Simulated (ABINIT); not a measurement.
# TlBr (Fm-3m): making up for missing bands

Aim: few bands, with and without a completion of the sum over empty states, for TlBr (Fm-3m).

Method: LDA and many-body steps on it, plane waves, in ABINIT 10.8.3.

### Step 1. Set-up

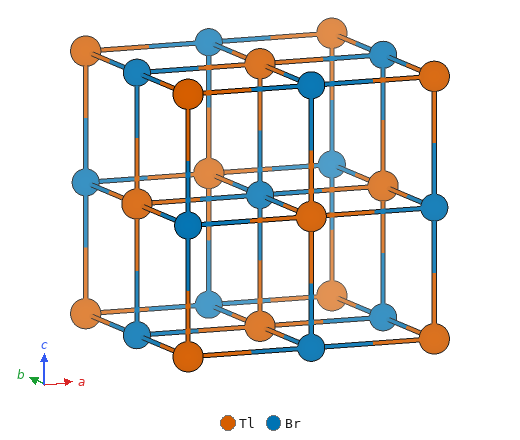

The cell as given, slightly off an axis (thallium orange, bromine blue). This picture shows the conventional cell, with its axes. Some periodic images of atoms are drawn too.

The cell and positions are those that the Materials Project relaxed with its own functionals (PBE, PBE+U or r2SCAN), kept fixed. This is not the form that TlBr usually takes at ambient conditions. Spin-orbit coupling is left out unless a step names it.

### Step 2. Empty states on the mesh, 4×4×4 mesh, 121 bands

This step: ABINIT 10.8.3; DFT, LDA, plane waves, norm-conserving pseudopotentials.

The sums over transitions need many empty states on a uniform mesh; this step solves for them.

The input, run.abi:

```
acell 3*1.0 Angstrom
rprim 
  0.000000000000 3.342041763500 3.342041763500
  3.342041763500 -0.000000000000 3.342041763500
  3.342041763500 3.342041763500 0.000000000000
ntypat 2
znucl 81 35
natom 2
typat 1 2
xred 
  0.000000000000 0.000000000000 0.000000000000
  0.500000000000 0.500000000000 0.500000000000
pp_dirpath "pseudos"
pseudos "Tl.upf, Br.upf"
ecut 27
ngkpt 4 4 4
nshiftk 1
shiftk 0 0 0
kptopt 1
chksymbreak 0
irdden 1
istwfk *1
nband 121
prtvol 0
optdriver 6
gwr_task "HDIAGO"
paral_kgb 0
occopt 1
indata_prefix "in"
outdata_prefix "out"
tmpdata_prefix "tmp"
```

The run is started by

```
$ OMP_NUM_THREADS=1 mpirun -n 4 abinit run.abi > log
```

The log of the run:

```text
.Version 10.8.3 of ABINIT. v10.8.2 released Aug 2026.

 Symmetries : space group Fm -3 m (#225); Bravais cF (face-center cubic)
[... echo of the input left out ...]
== DATASET  1 ==================================================================
-   mpi_nproc: 4, omp_nthreads: 1 (-1 if OMP is not activated)

--- !DatasetInfo
iteration_state: {dtset: 1, }
dimensions: {natom: 2, nkpt: 8, mband: 121, nsppol: 1, nspinor: 1, nspden: 1, mpw: 3389, }
cutoff_energies: {ecut:  27.0, pawecutdg:  -1.0, }
[...]
Direct band gap semiconductor
 Fundamental gap:     1.960 (eV)
   VBM:     0.887 (eV) at k: [ 5.0000E-01,  0.0000E+00,  0.0000E+00]
   CBM:     2.847 (eV) at k: [ 5.0000E-01,  0.0000E+00,  0.0000E+00]
 Direct gap:         1.960 (eV) at k: [ 5.0000E-01,  0.0000E+00,  0.0000E+00]

== END DATASET(S) ==============================================================
================================================================================

 -outvars: echo values of variables after computation  --------
           etotal      0.0000000000E+00
            nband         121
             nkpt           8
          spgroup         225
 [... the other variables as echoed above ...]

 Calculation completed.
```

The job ended after 67 s (4 MPI ranks of Arm Neoverse V1, shared host; peak memory 2.7 GiB; 4.5 min of CPU time).

Numbers from this step:

- gap: 1.960 eV
- k of the valence top: 0.5, 0, 0
- k of the conduction bottom: 0.5, 0, 0
- least direct gap: 1.960 eV
- k points computed: 8
- lowest point of the top converged band, above the valence top: 65.1444 eV

On this mesh the gap is 1.960 eV.

The density comes from a self-consistent run that is not shown.

### Step 3. Screening, 4×4×4 mesh, 113 bands, screening to 152.4 eV

The RPA dielectric matrix is built and inverted for each q.

This step: RPA screening on LDA, plane waves, norm-conserving pseudopotentials.

Changes to run.abi since step 2:

```diff
@@ -20,10 +20,11 @@
 chksymbreak 0
-irdden 1
 istwfk *1
-nband 121
-prtvol 0
-optdriver 6
-gwr_task "HDIAGO"
-paral_kgb 0
 occopt 1
+irdwfk 1
+optdriver 3
+nband 113
+ecuteps 5.6
+inclvkb 2
+awtr 1
+symchi 1
 indata_prefix "in"
```

The log of the run:

```text
.Version 10.8.3 of ABINIT. v10.8.2 released Aug 2026.

 Symmetries : space group Fm -3 m (#225); Bravais cF (face-center cubic)
[... echo of the input left out ...]
== DATASET  1 ==================================================================
-   mpi_nproc: 4, omp_nthreads: 1 (-1 if OMP is not activated)

--- !DatasetInfo
iteration_state: {dtset: 1, }
dimensions: {natom: 2, nkpt: 8, mband: 113, nsppol: 1, nspinor: 1, nspden: 1, mpw: 3389, }
cutoff_energies: {ecut:  27.0, pawecutdg:  -1.0, }
electrons: {nelect:   2.00000000E+01, charge:   0.00000000E+00, occopt:   1.00000000E+00, tsmear:   1.00000000E-02, }

 SCREENING: Calculation of the susceptibility and dielectric matrices

 Based on a program developped by R.W. Godby, V. Olevano, G. Onida, and L. Reining.
 Incorporated in ABINIT by V. Olevano, G.-M. Rignanese, and M. Torrent.
.Using double precision arithmetic ; gwpc =  8

[... cell and pseudopotentials left out ...]
--------------------------------------------------------------------------------

 ==== K-mesh for the wavefunctions ====
 Number of points in the irreducible wedge :     8
[... list of points left out ...]
 Together with 48 symmetry operations and time-reversal symmetry
 yields    64 points in the full Brillouin Zone.

 ==== Q-mesh for the screening function ====
 Number of points in the irreducible wedge :     8
[... list of points left out ...]
 Together with 48 symmetry operations and time-reversal symmetry
 yields    64 points in the full Brillouin Zone.

 setmesh: FFT mesh size selected  =    32x   32x   32
          total number of points  =        32768

 vcoul_init : cutoff-mode = AUXILIARY_FUNCTION
 q-points for optical limit:   1
     1)      0.000010    0.000020    0.000030

- screening: taking advantage of time-reversal symmetry
- Maximum band index for partially occupied states nbvw = 10
- Remaining bands to be divided among processors   nbcw = 103
- Number of bands treated by each node ~25

 Number of electrons calculated from density =   20.0000; Expected =   20.0000
 average of density, n =  0.039698
 r_s =    1.8185
 omega_plasma =   19.2194 [eV]

 calculating chi0 at frequencies [eV] :
  1    0.000000E+00    0.000000E+00
  2    0.000000E+00    1.921939E+01

--------------------------------------------------------------------------------
  q-point number  1        q = ( 0.000000, 0.000000, 0.000000) [r.l.u.]
--------------------------------------------------------------------------------
[... chi0 elements left out ...]
 For q-point:  0.000010 0.000020 0.000030
  dielectric constant =   5.1720
  dielectric constant without local fields =   6.2765

  Average fulfillment of the sum rule on Im[epsilon] for q-point    1 :     91.87  [%]
[... wings left out ...]
  q-point number  2        q = ( 0.250000, 0.000000, 0.000000) [r.l.u.]
--------------------------------------------------------------------------------
[... chi0 elements left out ...]
  Average fulfillment of the sum rule on Im[epsilon] for q-point    2 :    118.76  [%]

 [... 6 further q-points ...]
```

The job ended after 38 s (4 MPI ranks; peak memory 1 GiB).

Numbers from this step:

```
ε∞ with local fields, on this mesh, along the program's q direction : 5.172
the same without local fields                                       : 6.277
plasma frequency                                                    : 19.22 eV
plane waves in the screening matrix                                 : 331
```

Local fields lower ε∞ by 18 %.

### Step 4. 113 bands

The self-energy is evaluated for the states that the input lists, and the levels follow from it, in one-shot runs by the linearised quasiparticle equation.

This step: G0W0 on LDA, plane waves, norm-conserving pseudopotentials.

Changes to run.abi since step 3:

```diff
@@ -23,8 +23,17 @@
 irdwfk 1
-optdriver 3
+optdriver 4
 nband 113
+gwcalctyp 0
+ecutsigx 27
+symsigma 1
+nkptgw 2
+kptgw 
+  0.5000000000 0.0000000000 0.0000000000
+  0.0000000000 0.0000000000 0.0000000000
+bdgw 
+  8 13
+  8 13
 ecuteps 5.6
-inclvkb 2
-awtr 1
-symchi 1
+irdscr 1
+ppmodel 1
 indata_prefix "in"
```

The log of the run:

```text
.Version 10.8.3 of ABINIT. v10.8.2 released Aug 2026.

 Symmetries : space group Fm -3 m (#225); Bravais cF (face-center cubic)
[... echo of the input left out ...]
== DATASET  1 ==================================================================
-   mpi_nproc: 4, omp_nthreads: 1 (-1 if OMP is not activated)

--- !DatasetInfo
iteration_state: {dtset: 1, }
dimensions: {natom: 2, nkpt: 8, mband: 113, nsppol: 1, nspinor: 1, nspden: 1, mpw: 3389, }
cutoff_energies: {ecut:  27.0, pawecutdg:  -1.0, }
electrons: {nelect:   2.00000000E+01, charge:   0.00000000E+00, occopt:   1.00000000E+00, tsmear:   1.00000000E-02, }

 SIGMA: Calculation of the GW corrections

 Based on a program developped by R.W. Godby, V. Olevano, G. Onida, and L. Reining.
 Incorporated in ABINIT by V. Olevano, G.-M. Rignanese, and M. Torrent.
.Using double precision arithmetic ; gwpc =  8

[... cell and pseudopotentials left out ...]
--------------------------------------------------------------------------------

 ==== K-mesh for the wavefunctions ====
 Number of points in the irreducible wedge :     8
[... list of points left out ...]
 Together with 48 symmetry operations and time-reversal symmetry
 yields    64 points in the full Brillouin Zone.

 ==== Q-mesh for screening function ====
 Number of points in the irreducible wedge :     8
[... list of points left out ...]
 Together with 48 symmetry operations and time-reversal symmetry
 yields    64 points in the full Brillouin Zone.

 vcoul_init : cutoff-mode = AUXILIARY_FUNCTION
 q-points for optical limit:   1
     1)      0.000010    0.000020    0.000030
 setmesh: FFT mesh size selected  =    45x   45x   45
          total number of points  =        91125

 Number of electrons calculated from density =   20.0000; Expected =   20.0000
 average of density, n =  0.039698
 r_s =    1.8185
 omega_plasma =   19.2194 [eV]

 === KS Band Gaps ===
  >>>> For spin  1
   Minimum direct gap =   1.9599 [eV], located at k-point      :   0.5000  0.0000  0.0000
   Fundamental gap    =   1.9599 [eV], Top of valence bands at :   0.5000  0.0000  0.0000
                                       Bottom of conduction at :   0.5000  0.0000  0.0000
 SIGMA fundamental parameters:
 PLASMON POLE MODEL  1
 number of plane-waves for SigmaX                 3383
 number of plane-waves for SigmaC and W            331
 number of plane-waves for wavefunctions          3383
 number of bands                                   113
 number of independent spin polarizations            1
 number of spinorial components                      1
 number of k-points in IBZ                           8
 number of q-points in IBZ                           8
 number of symmetry operations                      48
 number of k-points in BZ                           64
 number of q-points in BZ                           64
 number of frequencies for dSigma/dE                 9
 frequency step for dSigma/dE [eV]                0.25
 number of omega for Sigma on real axis              0
 max omega for Sigma on real axis  [eV]           0.00
 zcut for avoiding poles [eV]                     0.10

 EPSILON^-1 parameters (SCR file):
 dimension of the eps^-1 matrix on file            331
 dimension of the eps^-1 matrix used               331
 number of plane-waves for wavefunctions          3383
 number of bands                                   113
 number of q-points in IBZ                           8
 number of frequencies                               2
 number of real frequencies                          1
 number of imag frequencies                          1

 matrix elements of self-energy operator (all in [eV])

 Perturbative Calculation

--- !SelfEnergy_ee
iteration_state: {dtset: 1, }
kpoint     : [   0.500,    0.000,    0.000, ]
spin       : 1
KS_gap     :    1.960
QP_gap     :    3.320
Delta_QP_KS:    1.361
data: !SigmaeeData |
     Band     E0 <VxcDFT>   SigX SigC(E0)      Z dSigC/dE  Sig(E)    E-E0       E
        8  -0.517 -12.650 -16.233   2.488   0.776  -0.289 -13.500  -0.850  -1.367
        9  -0.517 -12.650 -16.233   2.488   0.776  -0.289 -13.500  -0.850  -1.367
       10   0.887 -13.283 -15.695   1.302   0.792  -0.263 -14.161  -0.878   0.009
       11   2.847  -8.207  -4.925  -2.696   0.824  -0.214  -7.724   0.482   3.329
       12   4.904  -9.237  -5.683  -2.815   0.817  -0.225  -8.634   0.603   5.507
       13   4.904  -9.237  -5.683  -2.815   0.817  -0.225  -8.634   0.603   5.507

--- !SelfEnergy_ee
iteration_state: {dtset: 1, }
kpoint     : [   0.000,    0.000,    0.000, ]
spin       : 1
KS_gap     :    7.607
QP_gap     :    9.211
Delta_QP_KS:    1.604
data: !SigmaeeData |
     Band     E0 <VxcDFT>   SigX SigC(E0)      Z dSigC/dE  Sig(E)    E-E0       E
[...]
11   6.931 -10.130  -6.056  -3.236   0.801  -0.248  -9.459   0.671   7.602
       12   6.931 -10.130  -6.056  -3.236   0.801  -0.248  -9.459   0.671   7.602
       13   6.931 -10.130  -6.056  -3.236   0.801  -0.248  -9.459   0.671   7.602

== END DATASET(S) ==============================================================
================================================================================

 -outvars: echo values of variables after computation  --------
           etotal      0.0000000000E+00
            nband         113
             nkpt           8
          spgroup         225
 [... the other variables as echoed above ...]

 Calculation completed.
```

It took 22 s on 4 MPI ranks; peak memory 1.1 GiB; 89 s of CPU time.

This step gave:

```
G0W0 gap on the points computed              : 3.320 eV
starting gap on the mesh                     : 1.960 eV
k of the valence top                         : 0.5, 0, 0
k of the conduction bottom                   : 0.5, 0, 0
Z at the valence top                         : 0.792
Z at the conduction bottom                   : 0.824
least direct G0W0 gap on the computed points : 3.320 eV
```

The gap on the mesh goes from 1.96 eV to 3.32 eV, a correction of +1.36 eV.

### Step 5. Screening, 4×4×4 mesh, 19 bands, screening to 152.4 eV

This step: RPA screening on LDA, plane waves, norm-conserving pseudopotentials.

Changes to run.abi since step 4:

```diff
@@ -23,17 +23,8 @@
 irdwfk 1
-optdriver 4
-nband 113
-gwcalctyp 0
-ecutsigx 27
-symsigma 1
-nkptgw 2
-kptgw 
-  0.5000000000 0.0000000000 0.0000000000
-  0.0000000000 0.0000000000 0.0000000000
-bdgw 
-  8 13
-  8 13
+optdriver 3
+nband 19
 ecuteps 5.6
-irdscr 1
-ppmodel 1
+inclvkb 2
+awtr 1
+symchi 1
 indata_prefix "in"
```

The log of the run:

```text
.Version 10.8.3 of ABINIT. v10.8.2 released Aug 2026.

 Symmetries : space group Fm -3 m (#225); Bravais cF (face-center cubic)
[... echo of the input left out ...]
== DATASET  1 ==================================================================
-   mpi_nproc: 4, omp_nthreads: 1 (-1 if OMP is not activated)

--- !DatasetInfo
iteration_state: {dtset: 1, }
dimensions: {natom: 2, nkpt: 8, mband: 19, nsppol: 1, nspinor: 1, nspden: 1, mpw: 3389, }
cutoff_energies: {ecut:  27.0, pawecutdg:  -1.0, }
electrons: {nelect:   2.00000000E+01, charge:   0.00000000E+00, occopt:   1.00000000E+00, tsmear:   1.00000000E-02, }

 SCREENING: Calculation of the susceptibility and dielectric matrices

 Based on a program developped by R.W. Godby, V. Olevano, G. Onida, and L. Reining.
 Incorporated in ABINIT by V. Olevano, G.-M. Rignanese, and M. Torrent.
.Using double precision arithmetic ; gwpc =  8

[... cell and pseudopotentials left out ...]
--------------------------------------------------------------------------------

 ==== K-mesh for the wavefunctions ====
 Number of points in the irreducible wedge :     8
[... list of points left out ...]
 Together with 48 symmetry operations and time-reversal symmetry
 yields    64 points in the full Brillouin Zone.

 ==== Q-mesh for the screening function ====
 Number of points in the irreducible wedge :     8
[... list of points left out ...]
 Together with 48 symmetry operations and time-reversal symmetry
 yields    64 points in the full Brillouin Zone.

 setmesh: FFT mesh size selected  =    32x   32x   32
          total number of points  =        32768

 vcoul_init : cutoff-mode = AUXILIARY_FUNCTION
 q-points for optical limit:   1
     1)      0.000010    0.000020    0.000030

- screening: taking advantage of time-reversal symmetry
- Maximum band index for partially occupied states nbvw = 10
- Remaining bands to be divided among processors   nbcw = 9
- Number of bands treated by each node ~2

 Number of electrons calculated from density =   20.0000; Expected =   20.0000
 average of density, n =  0.039698
 r_s =    1.8185
 omega_plasma =   19.2194 [eV]

 calculating chi0 at frequencies [eV] :
  1    0.000000E+00    0.000000E+00
  2    0.000000E+00    1.921939E+01

--------------------------------------------------------------------------------
  q-point number  1        q = ( 0.000000, 0.000000, 0.000000) [r.l.u.]
--------------------------------------------------------------------------------
[... chi0 elements left out ...]
 For q-point:  0.000010 0.000020 0.000030
  dielectric constant =   5.0971
  dielectric constant without local fields =   6.0295

  Average fulfillment of the sum rule on Im[epsilon] for q-point    1 :     16.27  [%]
[... wings left out ...]
  q-point number  2        q = ( 0.250000, 0.000000, 0.000000) [r.l.u.]
--------------------------------------------------------------------------------
[... chi0 elements left out ...]
  Average fulfillment of the sum rule on Im[epsilon] for q-point    2 :     43.39  [%]

 [... 6 further q-points ...]
```

Run time: 6.1 s. Hardware: 4 MPI ranks; peak memory 0.59 GiB.

Numbers from this step:

```
ε∞ with local fields, on this mesh, along the program's q direction : 5.097
the same without local fields                                       : 6.029
plasma frequency                                                    : 19.22 eV
plane waves in the screening matrix                                 : 331
```

(Continued in part 2 of 2.)

[Paths, hosts, dates, memory and timing lines, banners, echoed tables and standing remarks are left out of the program output.]

[Logs are printed without paths, hosts, clocks, repeated set-up lines and the standing remarks that a program may print on its own settings, such as how far it seeks lower states.]

[Runs of the session that timed out or met a known fault of the program may be left out.]

[Hosts, paths, dates, database ids (printed as entryN), source tags and the programs' standing remarks are cut or masked in the printed files.]

[G0W0 gaps are taken among the corrected bands and points alone; a level outside them can change the order at an edge.]

[Where the unnamed code stands beside ABINIT at settings called matched, ABINIT's density can come from a denser mesh and the files from another edition; pairs whose starting gaps differed by over 0.03 eV were left out, so agreement reads better than it is.]
